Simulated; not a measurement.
# Unstable phonons of NbAgO₃

NbAgO₃ (space group Pm3̄m, No. 221); a = 3.950 Å. The phonons were computed with PBEsol from force constants that density-functional perturbation theory gave on 4 × 4 × 4 wavevectors (a plane-wave cutoff of 420 eV and 8 × 8 × 8 k-points), at the computed lattice constants.

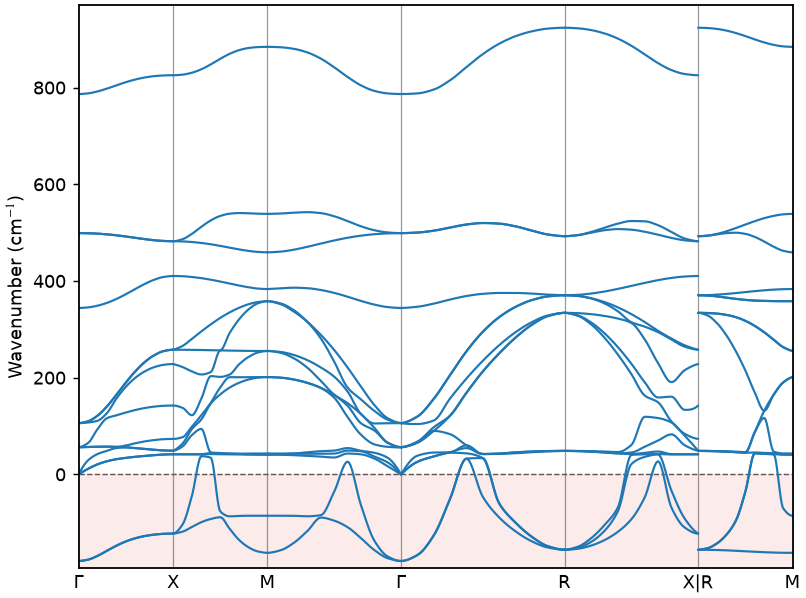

Imaginary frequencies are drawn below zero, as usual. Three branches dip below zero; the softest mode has 179i cm⁻¹, at Γ. A static lattice of this kind isn't a minimum of the energy with PBEsol: displacing the atoms along the softest mode lowers it. Interpolated over the whole Brillouin zone, roughly 10 % of the modes are imaginary. Whether the structure survives at higher temperature isn't settled by this: that takes anharmonic calculations.

The structure is taken as given: this run doesn't tell whether it is the form that the compound takes at room conditions.

The run (DFPT phonons, PBEsol, NbAgO3, 5 atoms, k-mesh 8×8×8, cutoff 420 eV, q-mesh 4×4×4) took 12 min on 4 threads of Arm Neoverse V2, shared host.
